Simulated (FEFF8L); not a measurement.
# NaCoO₂: extended fine structure at the Co K edge

NaCoO₂ in the trigonal space group R3̄m; a = 2.881 Å and c = 15.440 Å. The EXAFS of the Co atoms was computed with FEFF from the structure: scattering paths within 4.5 Å, amplitude factor 1. Left: the oscillations, weighted by k². Right: the size of their Fourier transform over k from 3 to 14.5 1/Å. Ticks at the foot mark the neighbours' distances.

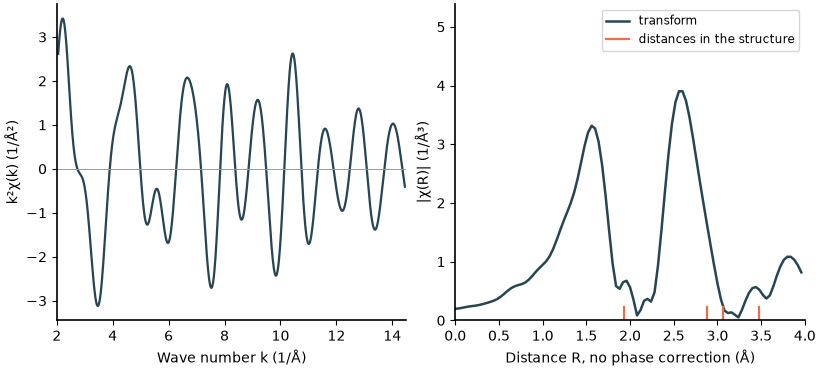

The transform's first clear peak stands at 1.57 Å, 0.37 Å short of the nearest shell (six O at 1.93 Å): without a phase correction peaks appear at too small a distance. Farther out follow six Co at 2.88 Å, six Na at 3.06 Å and six O at 3.47 Å. The highest peak lies at 2.58 Å. The curves are for 20 K; the thermal damping follows a Debye model with 720 K, an assumed value. As all pairs share one Debye temperature, stiff bonds come out too soft and soft ones too stiff. The cell is a computed one, so distances may differ a little from measured ones.

Cost of the run (FEFF8L, EXAFS paths, NaCoO2, core hole full): 25 s of wall time on 1 thread of Arm Neoverse N1, shared host.
